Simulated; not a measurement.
# Charge state 0 of Cs_Ca in CsCaF3 (Pm-3m)

How does the lattice of CsCaF3 (Pm-3m) respond to Cs_Ca at charge 0, and which states lie at the filling edge? The model is a cell of 60 host atoms with 1 Ca taken out and 1 Cs put in.

Main program and level: unnamed code; plane-wave PAW DFT, PBEsol; relaxation and single points of a defect supercell.

**1. The structure**

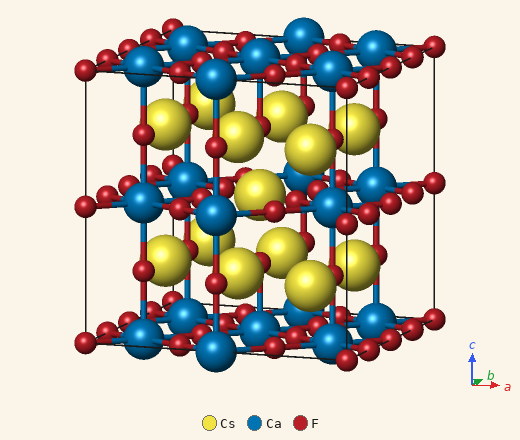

The starting structure, seen slightly off an axis (caesium yellow, calcium blue, fluorine red). Some periodic images of atoms are drawn too.

The cell holds 60 atoms: 13 Cs, 11 Ca and 36 F. Cell: a = 10.048 Å, b = 12.710 Å, c = 8.987 Å, α = 90.0°, β = 90.0°, γ = 108.4°. It derives from CsCaF3 (space group Pm-3m). Nearest the centre at fractional (0.667, 0.417, 0.250): Cs6 at 0.00 Å, F9 at 2.25 Å, F15 at 2.25 Å, F30 at 2.25 Å, F42 at 2.25 Å, F11 at 2.25 Å, F38 at 2.25 Å, Cs31 at 3.89 Å.

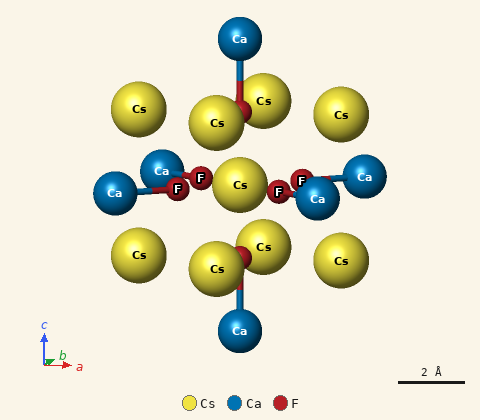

The atoms within 5 Å of the centre.

The host's dielectric constants go in as inputs: 2.41 for the electrons alone, 9.75 with the ions, from a response run on this crystal (DFPT, PBEsol) at that run's own cell.

The cell's shortest repeat is 9.0 Å.

Spin is on, and the cell's moment is fixed at 1 μB.

**2. Relaxing the atoms, PBEsol**

Random displacements of about 0.05 Å break the site symmetry at the start, so that the relaxation can reach a distorted minimum if there is one. Forces are taken at one point at (¼, ¼, ¼). The electron count is odd, so at least one spin is unpaired; this run locks the moment at 1 μB.

Contents of q0_M1.relax/input.yaml:

```yaml
crystal:
  lattice:
    - [8.98746522, 4.49373261, 0.0]
    - [-8.98746522, 8.98746522, 0.0]
    - [0.0, 0.0, 8.98746522]
  atoms:
    - { symbol: Cs, position: [0.0, 0.0, 0.0] }
    - { symbol: Cs, position: [0.33333333, 0.33333333, 0.0] }
    - { symbol: Cs, position: [0.66666667, 0.16666667, 0.0] }
    - { symbol: Ca, position: [0.0, 0.25, 0.25] }
    - { symbol: Ca, position: [0.33333333, 0.08333333, 0.25] }
    - { symbol: Cs, position: [0.66666667, 0.41666667, 0.25] }
    - { symbol: F, position: [0.16666667, 0.16666667, 0.25] }
    - { symbol: F, position: [0.5, 0.0, 0.25] }
    - { symbol: F, position: [0.83333333, 0.33333333, 0.25] }
    - { symbol: F, position: [0.16666667, 0.41666667, 0.25] }
    - { symbol: F, position: [0.5, 0.25, 0.25] }
    - { symbol: F, position: [0.83333333, 0.08333333, 0.25] }
    - { symbol: F, position: [0.0, 0.25, 0.0] }
    - { symbol: F, position: [0.33333333, 0.08333333, 0.0] }
    - { symbol: F, position: [0.66666667, 0.41666667, 0.0] }
    - { symbol: Cs, position: [0.0, 0.0, 0.5] }
    - { symbol: Cs, position: [0.33333333, 0.33333333, 0.5] }
    - { symbol: Cs, position: [0.66666667, 0.16666667, 0.5] }
    - { symbol: Ca, position: [0.0, 0.25, 0.75] }
    - { symbol: Ca, position: [0.33333333, 0.08333333, 0.75] }
    - { symbol: Ca, position: [0.66666667, 0.41666667, 0.75] }
    - { symbol: F, position: [0.16666667, 0.16666667, 0.75] }
    - { symbol: F, position: [0.5, 0.0, 0.75] }
    - { symbol: F, position: [0.83333333, 0.33333333, 0.75] }
    - { symbol: F, position: [0.16666667, 0.41666667, 0.75] }
    - { symbol: F, position: [0.5, 0.25, 0.75] }
    - { symbol: F, position: [0.83333333, 0.08333333, 0.75] }
    - { symbol: F, position: [0.0, 0.25, 0.5] }
    - { symbol: F, position: [0.33333333, 0.08333333, 0.5] }
    - { symbol: F, position: [0.66666667, 0.41666667, 0.5] }
    - { symbol: Cs, position: [0.0, 0.5, 0.0] }
    - { symbol: Cs, position: [0.33333333, 0.83333333, 0.0] }
    - { symbol: Cs, position: [0.66666667, 0.66666667, 0.0] }
    - { symbol: Ca, position: [0.0, 0.75, 0.25] }
    - { symbol: Ca, position: [0.33333333, 0.58333333, 0.25] }
    - { symbol: Ca, position: [0.66666667, 0.91666667, 0.25] }
    - { symbol: F, position: [0.16666667, 0.66666667, 0.25] }
    - { symbol: F, position: [0.5, 0.5, 0.25] }
    - { symbol: F, position: [0.83333333, 0.83333333, 0.25] }
    - { symbol: F, position: [0.16666667, 0.91666667, 0.25] }
    - { symbol: F, position: [0.5, 0.75, 0.25] }
    - { symbol: F, position: [0.83333333, 0.58333333, 0.25] }
    - { symbol: F, position: [0.0, 0.75, 0.0] }
    - { symbol: F, position: [0.33333333, 0.58333333, 0.0] }
    - { symbol: F, position: [0.66666667, 0.91666667, 0.0] }
    - { symbol: Cs, position: [0.0, 0.5, 0.5] }
    - { symbol: Cs, position: [0.33333333, 0.83333333, 0.5] }
    - { symbol: Cs, position: [0.66666667, 0.66666667, 0.5] }
    - { symbol: Ca, position: [0.0, 0.75, 0.75] }
    - { symbol: Ca, position: [0.33333333, 0.58333333, 0.75] }
    - { symbol: Ca, position: [0.66666667, 0.91666667, 0.75] }
    - { symbol: F, position: [0.16666667, 0.66666667, 0.75] }
    - { symbol: F, position: [0.5, 0.5, 0.75] }
    - { symbol: F, position: [0.83333333, 0.83333333, 0.75] }
    - { symbol: F, position: [0.16666667, 0.91666667, 0.75] }
    - { symbol: F, position: [0.5, 0.75, 0.75] }
    - { symbol: F, position: [0.83333333, 0.58333333, 0.75] }
    - { symbol: F, position: [0.0, 0.75, 0.5] }
    - { symbol: F, position: [0.33333333, 0.58333333, 0.5] }
    - { symbol: F, position: [0.66666667, 0.91666667, 0.5] }
  host:
    repeats: [1, 2, 2]
    atoms:
      - { symbol: Cs, position: [0.0, 0.0, 0.0] }
      - { symbol: Cs, position: [0.33333333, 0.66666667, 0.0] }
      # ... 13 more atoms of the perfect host
basis:
  ecutwfc: 420
  xc_grid: 2
hamiltonian:
  xc: pbesol
kpoints:
  mp_grid: { grid: [1, 1, 1], shift: [0.25, 0.25, 0.25] }
magnetization:
  spin_polarized: true
  initial_magnetization: 1
  spin_locking: { lock_magnetization: hard }
scf:
  occupations: { method: fixed }
  max_iter: 60
output:
  forces: true
  charged_corrections:
    epsilon: 2.41
    static_epsilon: 9.75
    defect_position: [0.666667, 0.416667, 0.25]
relax:
  f_tol: 0.02
  max_steps: 80
  random_displacement: { amplitude: 0.05, seed: 3871 }
checkpoint:
  write: "../q0_M1.relax.run"
  compress: false
  write_wavefunctions: true
  write_every: 100000
```

Command:

```sh
> dft run input.yaml --threads 4 --pin off --max-ram 7536MiB --backend cpu --events-out ev --progress --plain --runs-dir out
```

Numbers of over 12 decimals in the logs are rounded to 6 here.

Output:

```text
[... repeated set-up lines and file paths are left out, and long positions are rounded to six places ...]
Engine: dft, aarch64-unknown-linux-gnu
Pseudopotentials: kind: paw
Pseudopotential: Cs, paw, valence charge 9, recommended cutoff 420 eV (normal), Cs.paw
Pseudopotential: Ca, paw, valence charge 10, recommended cutoff 420 eV (normal), Ca.paw
Pseudopotential: F, paw, valence charge 7, recommended cutoff 420 eV (normal), F.paw
Functional definition: PBEsol
  exchange = pbesol_x
  correlation = pbesol_c
Crystal: 60 atoms, lattice volume = 1088.937 Å³
Basis set: ecut = 420 eV, 21293 PW (Γ), exchange–correlation on 144×180×128 points (8 copies of the dense FFT grid, shifted against one another)
Bands: 300, of which v1, the nominal top of the filled ones, is band 240 counted from 1 (239 counted from 0)
Symmetry: 1 space group operations
k-points: 1
Non-local potential: Cs, projectors of the file, l = 0: 3, l = 1: 2, l = 2: 2, l = 3: 2
Non-local potential: Ca, projectors of the file, l = 0: 3, l = 1: 2, l = 2: 2
Non-local potential: F, projectors of the file, l = 0: 2, l = 1: 2, l = 2: 1
PAW form: soft (Blöchl's): semilocal exchange-correlation on the pseudo side does not see the compensation charge
PAW frozen core: Cs, regenerated for the run's functional, and the local potential with it (the file was generated under x = pbe(κ = 0.804, μ = 0.219515), c = pbe(β = 0.066725))
PAW frozen core: Ca, regenerated for the run's functional, and the local potential with it (the file was generated under x = pbe(κ = 0.804, μ = 0.219515), c = pbe(β = 0.066725))
PAW frozen core: F, regenerated for the run's functional, and the local potential with it (the file was generated under x = pbe(κ = 0.804, μ = 0.219515), c = pbe(β = 0.066725))
PAW one-centre angular grid: Cs, 194 points (default); XC on 64 Gauss nodes
PAW one-centre angular grid: Ca, 110 points (default); XC on 64 Gauss nodes
PAW one-centre angular grid: F, 110 points (default); XC on 64 Gauss nodes
Initial density: superposition of atomic densities (chi_scale 0.1, normalization cell, long waves kept (reshape's long-wave potential 0.05 eV rms))
Starting moments: Σ|m| = 1 μB on 60 of 60 sites
Initial wavefunctions: pseudopotential atomic-orbital guess
Functional: x = pbesol(κ = 0.804, μ = 0.123457), c = pbesol(β = 0.046)
SCF iter   1: F=—  HF=-121339.163516 eV  |F-HF|=—  |Δ(HF+E_count)|=         —  Δρ=9.30e-2 (↑9.18e-2 ↓9.30e-2)  dr2=3.32e2  dr2_m=2.99e-1  M=1.000 μB ∫|m|=1.090 μB  β_m=0.30  ethr=3.10e-3  ⟨swp⟩=7.0  Hψ=2630  notcnv=0  defer=120
preconditioner: auto → Resta (q_TF=auto, 2.379 Å⁻¹)  ε∞=4.1  [insulator: Δε(μ)=0.121 eV  Ē_g=12.295 eV  n_scr=252 (ndim 8)  ℏωp=21.5 eV  f_vac=0.000  ε∞_Penn≈4.1]
spin=Collinear: Resta preconditioning applied to the charge; magnetization (m = ρ↑ − ρ↓) channel mixes plain (no charge-response kernel on spin).
SCF iter   2: F=—  HF=-121267.837540 eV  |F-HF|=—  |Δ(HF+E_count)|=    7.13e1  Δρ=2.25e-2 (↑1.89e-2 ↓2.25e-2)  dr2=2.61e1  dr2_m=3.70e-1  M=1.000 μB ∫|m|=1.094 μB  β_m=0.33  ethr=3.10e-3  ⟨swp⟩=12.0  Hψ=2727  notcnv=0  defer=120
SCF iter   3: F=—  HF=-121262.452103 eV  |F-HF|=—  |Δ(HF+E_count)|=    5.39e0  Δρ=1.67e-2 (↑1.13e-2 ↓1.67e-2)  dr2=9.92e0  dr2_m=3.30e-1  M=1.000 μB ∫|m|=1.136 μB  β_m=0.45  ethr=3.10e-3  ⟨swp⟩=6.5  Hψ=1067  notcnv=0  defer=118
SCF iter   4: F=—  HF=-121260.869605 eV  |F-HF|=—  |Δ(HF+E_count)|=    1.58e0  Δρ=1.60e-2 (↑7.22e-3 ↓1.60e-2)  dr2=5.21e0  dr2_m=3.70e-1  M=1.000 μB ∫|m|=1.098 μB  β_m=0.46  ethr=2.07e-3  ⟨swp⟩=3.5  Hψ=1102  notcnv=0  defer=118
SCF iter   5: F=—  HF=-121260.081921 eV  |F-HF|=—  |Δ(HF+E_count)|=   7.88e-1  Δρ=1.58e-2 (↑2.82e-3 ↓1.58e-2)  dr2=2.52e0  dr2_m=5.71e-1  M=1.000 μB ∫|m|=1.106 μB  β_m=0.50  ethr=1.09e-3  ⟨swp⟩=4.5  Hψ=1093  notcnv=0  defer=117
SCF iter   6: F=—  HF=-121259.908867 eV  |F-HF|=—  |Δ(HF+E_count)|=   1.73e-1  Δρ=1.09e-2 (↑2.61e-3 ↓1.09e-2)  dr2=1.24e0  dr2_m=2.61e-1  M=1.000 μB ∫|m|=1.087 μB  β_m=0.52  ethr=5.26e-4  ⟨swp⟩=2.0  Hψ=760  notcnv=0  defer=117
SCF iter   7: F=—  HF=-121259.880422 eV  |F-HF|=—  |Δ(HF+E_count)|=   2.84e-2  Δρ=1.01e-2 (↑1.07e-3 ↓1.01e-2)  dr2=9.65e-1  dr2_m=2.56e-1  M=1.000 μB ∫|m|=1.082 μB  β_m=0.59  ethr=2.60e-4  ⟨swp⟩=2.5  Hψ=734  notcnv=0  defer=117
SCF iter   8: F=—  HF=-121259.926436 eV  |F-HF|=—  |Δ(HF+E_count)|=   4.60e-2  Δρ=1.15e-2 (↑5.78e-4 ↓1.15e-2)  dr2=1.17e0  dr2_m=3.27e-1  M=1.000 μB ∫|m|=1.087 μB  β_m=0.46  ethr=2.02e-4  ⟨swp⟩=2.5  Hψ=648  notcnv=0  defer=117
SCF iter   9: F=—  HF=-121259.894091 eV  |F-HF|=—  |Δ(HF+E_count)|=   3.23e-2  Δρ=1.01e-2 (↑3.55e-4 ↓1.01e-2)  dr2=9.20e-1  dr2_m=2.53e-1  M=1.000 μB ∫|m|=1.082 μB  β_m=0.73  ethr=2.02e-4  ⟨swp⟩=1.5  Hψ=569  notcnv=0  defer=117
SCF iter  10: F=—  HF=-121259.911138 eV  |F-HF|=—  |Δ(HF+E_count)|=   1.70e-2  Δρ=9.05e-3 (↑5.82e-4 ↓9.05e-3)  dr2=7.19e-1  dr2_m=2.05e-1  M=1.000 μB ∫|m|=1.078 μB  β_m=0.53  ethr=1.92e-4  ⟨swp⟩=2.0  Hψ=721  notcnv=0  defer=117
SCF iter  11: F=—  HF=-121259.901750 eV  |F-HF|=—  |Δ(HF+E_count)|=   9.39e-3  Δρ=9.08e-3 (↑3.12e-4 ↓9.08e-3)  dr2=7.45e-1  dr2_m=2.06e-1  M=1.000 μB ∫|m|=1.078 μB  β_m=0.76  ethr=1.50e-4  ⟨swp⟩=1.5  Hψ=498  notcnv=0  defer=117
SCF iter  12: F=—  HF=-121259.877702 eV  |F-HF|=—  |Δ(HF+E_count)|=   2.40e-2  Δρ=6.98e-3 (↑1.75e-4 ↓6.98e-3)  dr2=4.47e-1  dr2_m=1.20e-1  M=1.000 μB ∫|m|=1.069 μB  β_m=0.62  ethr=1.50e-4  ⟨swp⟩=1.0  Hψ=496  notcnv=0  defer=116
SCF iter  13: F=—  HF=-121259.896599 eV  |F-HF|=—  |Δ(HF+E_count)|=   1.89e-2  Δρ=1.00e-2 (↑9.89e-5 ↓1.00e-2)  dr2=9.13e-1  dr2_m=2.49e-1  M=1.000 μB ∫|m|=1.084 μB  β_m=0.42  ethr=9.34e-5  ⟨swp⟩=2.0  Hψ=570  notcnv=0  defer=117
SCF iter  14: F=—  HF=-121259.891055 eV  |F-HF|=—  |Δ(HF+E_count)|=   5.54e-3  Δρ=9.57e-3 (↑6.06e-5 ↓9.57e-3)  dr2=8.32e-1  dr2_m=2.29e-1  M=1.000 μB ∫|m|=1.082 μB  β_m=0.04  ethr=9.34e-5  ⟨swp⟩=1.0  Hψ=496  notcnv=0  defer=116
SCF iter  15: F=—  HF=-121259.886327 eV  |F-HF|=—  |Δ(HF+E_count)|=   4.73e-3  Δρ=8.81e-3 (↑1.51e-4 ↓8.81e-3)  dr2=7.02e-1  dr2_m=1.93e-1  M=1.000 μB ∫|m|=1.079 μB  β_m=0.27  ethr=9.34e-5  ⟨swp⟩=1.0  Hψ=496  notcnv=0  defer=117
SCF iter  16: F=—  HF=-121259.890754 eV  |F-HF|=—  |Δ(HF+E_count)|=   4.43e-3  Δρ=1.04e-2 (↑2.12e-4 ↓1.04e-2)  dr2=1.03e0  dr2_m=2.72e-1  M=1.000 μB ∫|m|=1.079 μB  β_m=0.21  ethr=9.34e-5  ⟨swp⟩=2.0  Hψ=645  notcnv=0  defer=117
SCF iter  17: F=—  HF=-121259.878127 eV  |F-HF|=—  |Δ(HF+E_count)|=   1.26e-2  Δρ=6.61e-3 (↑8.79e-5 ↓6.61e-3)  dr2=3.92e-1  dr2_m=1.10e-1  M=1.000 μB ∫|m|=1.066 μB  β_m=0.15  ethr=9.34e-5  ⟨swp⟩=1.0  Hψ=496  notcnv=0  defer=117
[...]
at 3 of the mixer's solves, the last at iteration 26, it left a direction of its history that read negative out of its fit and stepped the other way along it
SCF 1 converged in 46 iterations: F = -121259.874174 eV  dr2 = 1.95e-7
  greatest PAW one-centre occupation: 0.996 electrons in one spin orbital (limit 2), on the Ca atom at site 50 (counted from 0), in its partial waves of l = 0
relax step   1: F+E_penalty+E_count = -121259.87417408 eV  Δ(F+E_penalty+E_count) = +0.000e0 eV  max|allowed force component| = 3.440e0 eV/Å  Δτ_max = 0.0000 Å  (46 SCF iters, dr2 threshold 1.00e-5 eV, accepted)
[... the SCF cycles and remarks between the steps are left out from here to the last step ...]
relax step   2: F+E_penalty+E_count = -121261.91383836 eV  Δ(F+E_penalty+E_count) = -2.040e0 eV  max|allowed force component| = 5.158e-1 eV/Å  Δτ_max = 0.1948 Å  (25 SCF iters, dr2 threshold 1.00e-4 eV, accepted)
relax step   3: F+E_penalty+E_count = -121262.18079876 eV  Δ(F+E_penalty+E_count) = -2.670e-1 eV  max|allowed force component| = 1.064e-1 eV/Å  Δτ_max = 0.2000 Å  (17 SCF iters, dr2 threshold 1.66e-5 eV, accepted)
relax step   4: F+E_penalty+E_count = -121262.22944365 eV  Δ(F+E_penalty+E_count) = -4.864e-2 eV  max|allowed force component| = 2.009e-1 eV/Å  Δτ_max = 0.1188 Å  (13 SCF iters, dr2 threshold 7.08e-7 eV, accepted)
relax step   5: F+E_penalty+E_count = -121262.29634967 eV  Δ(F+E_penalty+E_count) = -6.691e-2 eV  max|allowed force component| = 1.926e-1 eV/Å  Δτ_max = 0.2000 Å  (11 SCF iters, dr2 threshold 2.52e-6 eV, accepted)
relax step   6: F+E_penalty+E_count = -121262.34680183 eV  Δ(F+E_penalty+E_count) = -5.045e-2 eV  max|allowed force component| = 2.247e-1 eV/Å  Δτ_max = 0.1911 Å  (8 SCF iters, dr2 threshold 3.41e-5 eV, accepted)
relax step   7: F+E_penalty+E_count = -121262.41876139 eV  Δ(F+E_penalty+E_count) = -7.196e-2 eV  max|allowed force component| = 1.167e-1 eV/Å  Δτ_max = 0.2000 Å  (10 SCF iters, dr2 threshold 4.64e-5 eV, accepted)
relax step   8: F+E_penalty+E_count = -121262.41829713 eV  Δ(F+E_penalty+E_count) = +4.643e-4 eV  max|allowed force component| = 2.573e-1 eV/Å  Δτ_max = 0.1329 Å  (10 SCF iters, dr2 threshold 3.67e-6 eV, rejected (line search))
relax step   9: F+E_penalty+E_count = -121262.42791549 eV  Δ(F+E_penalty+E_count) = -9.154e-3 eV  max|allowed force component| = 4.578e-2 eV/Å  Δτ_max = 0.0664 Å  (11 SCF iters, accepted)
relax step  10: F+E_penalty+E_count = -121262.42961966 eV  Δ(F+E_penalty+E_count) = -1.704e-3 eV  max|allowed force component| = 5.445e-2 eV/Å  Δτ_max = 0.0849 Å  (11 SCF iters, accepted)
relax step  11: F+E_penalty+E_count = -121262.43113771 eV  Δ(F+E_penalty+E_count) = -1.518e-3 eV  max|allowed force component| = 3.654e-2 eV/Å  Δτ_max = 0.0458 Å  (9 SCF iters, dr2 threshold 4.56e-7 eV, accepted)
relax step  12: F+E_penalty+E_count = -121262.43178481 eV  Δ(F+E_penalty+E_count) = -6.471e-4 eV  max|allowed force component| = 8.316e-3 eV/Å  Δτ_max = 0.0178 Å  (9 SCF iters, dr2 threshold 6.01e-7 eV, accepted)
iter 1 solved again at ethr=5.72e-12 eV; its pass at ethr=3.10e-3 eV (dr2=2.74e-8 eV) is discarded
SCF iter   1: F=—  HF=-121262.431785 eV  |F-HF|=—  |Δ(HF+E_count)|=         —  Δρ=1.20e-6 (↑9.65e-7 ↓1.20e-6)  dr2=2.75e-8  dr2_m=1.39e-9  M=1.000 μB ∫|m|=1.088 μB  β_m=0.30  ethr=5.72e-12  ⟨swp⟩=1.0  Hψ=1456  notcnv=0  defer=112
SCF iter   2: F=-121262.431785 eV  HF=-121262.431785 eV  |F-HF|=8.99e-9  |Δ(HF+E_count)|=   3.84e-9  Δρ=6.47e-7 (↑6.41e-7 ↓6.47e-7)  dr2=1.03e-8  dr2_m=3.25e-10  M=1.000 μB ∫|m|=1.088 μB  ethr=5.72e-12  ⟨swp⟩=3.0  Hψ=1076  notcnv=0
SCF 13 converged in 2 iterations: F = -121262.431785 eV  dr2 = 1.03e-8
relax step  13: F+E_penalty+E_count = -121262.43178482 eV  Δ(F+E_penalty+E_count) = -9.313e-9 eV  max|allowed force component| = 8.380e-3 eV/Å  Δτ_max = 0.0000 Å  (2 SCF iters, accepted)
NSCF: frozen V_eff on 1 k-points
the band table was solved once a step of the walk had ended and its energy, with any forces and stress, was formed, with the checks that follow a solve (2712 applications of the Hamiltonian). They found nothing against the state; [...]
SCF converged after 2 iterations
Magnetization: 1.0000 μB (240.0000 up, 239.0000 down)
Absolute magnetization: 1.0862 μB (∫|ρ↑−ρ↓|, with the PAW one-centre terms)
Spin contamination: 0.0010 ħ² per cell (⟨S²⟩ above its minimum at these occupations)
Per-site moments (μB) at R_I (Å): [(1.1288345212073914e-5, 1.282241), (-0.000223579, 1.218978), (-0.000188585, 1.225041), [... 57 left out ...]
Free energy (F): -121262.431785 eV
Harris-Foulkes:  -121262.431785 eV  (|F-HF|=8.99e-9)
Internal energy: -121262.431785 eV  (E = F + TS)
E sigma→0 (E₀):  -121262.431785 eV
Fermi energy:    3.305939 (↑ 3.289705, ↓ 3.305939) eV
--- Per-component energies (eV) ---
  E_band       = -2787.796016
  E_kinetic    = 12382.225548
  E_local      = -33868.296733  (includes V_loc(G=0)·N_el)
  E_nonlocal   = 3772.854025
  E_hartree    = 12752.430551
  E_xc         = -6609.909639
  E_vxc        = -7217.043423  (∫ρ·V_xc dr)
  E_paw        = -80960.436535  (= ΣΔE_a)
  E_vpaw       = -3362.468928  (= ΣTr[D̂ρ^β])
  E_aug_tail   = 0.073173  (compensation charges beyond the density's cutoff)
  E_ewald      = -28736.080929
  E_core_change = 4.708753  (= ΣΔE_core)
  E_smearing   = -0.000000  (= −TS)
  E_closure    = -0.000000  (closes the sum)
  Σ components = -121262.431785   (vs F -121262.431785, Δ=0.00e0)
--- Forces (eV/Å), atoms counted from 1 ---
  atom   1  Cs     0.00008225     0.00052207    -0.00123402
  atom   2  Cs     0.00059203    -0.00107551    -0.00040452
  [... 3 atoms left out ...]
  atom   6  Cs    -0.00111908     0.00450793    -0.00237613
  [... 2 atoms left out ...]
  atom   9  F     -0.00168319    -0.00046692    -0.00095283
  [... 1 atom left out ...]
  atom  11  F      0.00107743     0.00218138     0.00292117
  [... 3 atoms left out ...]
  atom  15  F     -0.00101186    -0.00309815    -0.00214179
  [... 14 atoms left out ...]
  atom  30  F     -0.00013121     0.00061394     0.00114051
  atom  31  Cs    -0.00071689    -0.00160222    -0.00156612
  [... 1 atom left out ...]
  atom  33  Cs     0.00126697     0.00067391    -0.00040185
  [... 4 atoms left out ...]
  atom  38  F     -0.00017355     0.00109269     0.00082688
  [... 3 atoms left out ...]
  atom  42  F      0.00001246    -0.00332785     0.00224092
  [... 3 atoms left out ...]
  atom  46  Cs     0.00186074    -0.00105290     0.00110037
  [... 14 atoms left out ...]
  max |Σ_I F_I| component: 1.43e-5 eV/Å
--- Band table (eV) ---
  k-point 0 ↑: bands = ["-32.5899", "-32.5585", "-32.5083", "-32.4928", [... 292 left out ...] "12.7527", "12.8198", "12.8693", "12.9248"]
  k-point 0 ↓: bands = ["-32.5899", "-32.5585", "-32.5083", "-32.4928", [... 292 left out ...] "12.7576", "12.8242", "12.8778", "12.9288"]
--- Relaxed structure (13 steps of the walk, 12 accepted, 0 SCFs on fresh bases) ---
  F+E_penalty+E_count = -121262.43178482 eV   max|allowed force component| = 8.380e-3 eV/Å
  atoms:
    - { symbol: Cs, position: [0.001857, -6.148895857437618e-5, -0.001838] }
    - { symbol: Cs, position: [0.323094, 0.335626, -0.005172] }
    [... 3 atoms left out ...]
    - { symbol: Cs, position: [0.667674, 0.402523, 0.214047] }
    [... 2 atoms left out ...]
    - { symbol: F, position: [0.839113, 0.310408, 0.287728] }
    [... 1 atom left out ...]
    - { symbol: F, position: [0.496178, 0.226199, 0.305105] }
    [... 3 atoms left out ...]
    - { symbol: F, position: [0.626254, 0.455213, -0.034846] }
    [... 14 atoms left out ...]
    - { symbol: F, position: [0.679927, 0.418154, 0.499940] }
    - { symbol: Cs, position: [0.007622, 0.508253, -0.006835] }
    [... 1 atom left out ...]
    - { symbol: Cs, position: [0.668119, 0.681444, 0.001402] }
    [... 4 atoms left out ...]
    - { symbol: F, position: [0.484359, 0.505418, 0.252992] }
    [... 3 atoms left out ...]
    - { symbol: F, position: [0.838141, 0.601086, 0.238537] }
    [... 3 atoms left out ...]
    - { symbol: Cs, position: [-0.001023, 0.501855, 0.495065] }
    [... 14 atoms left out ...]
```

Run time: 11 min. Hardware: 4 threads of Arm Neoverse V1, shared host; peak memory 3.5 GiB.

(Part 1 of 2 ends here.)

[Logs are printed without paths, hosts, clocks, repeated set-up lines and the standing remarks that a program may print on its own settings, such as how far it seeks lower states.]

[Hosts, paths, dates, database ids (printed as entryN), source tags and the programs' standing remarks are cut or masked in the printed files.]

[A defect's name tells the site on which it was built; relaxed atoms can leave that site.]

[For some hosts the program warned that the k-mesh of the response run may be too coarse for force constants and the static dielectric constant; such warnings are not shown here.]
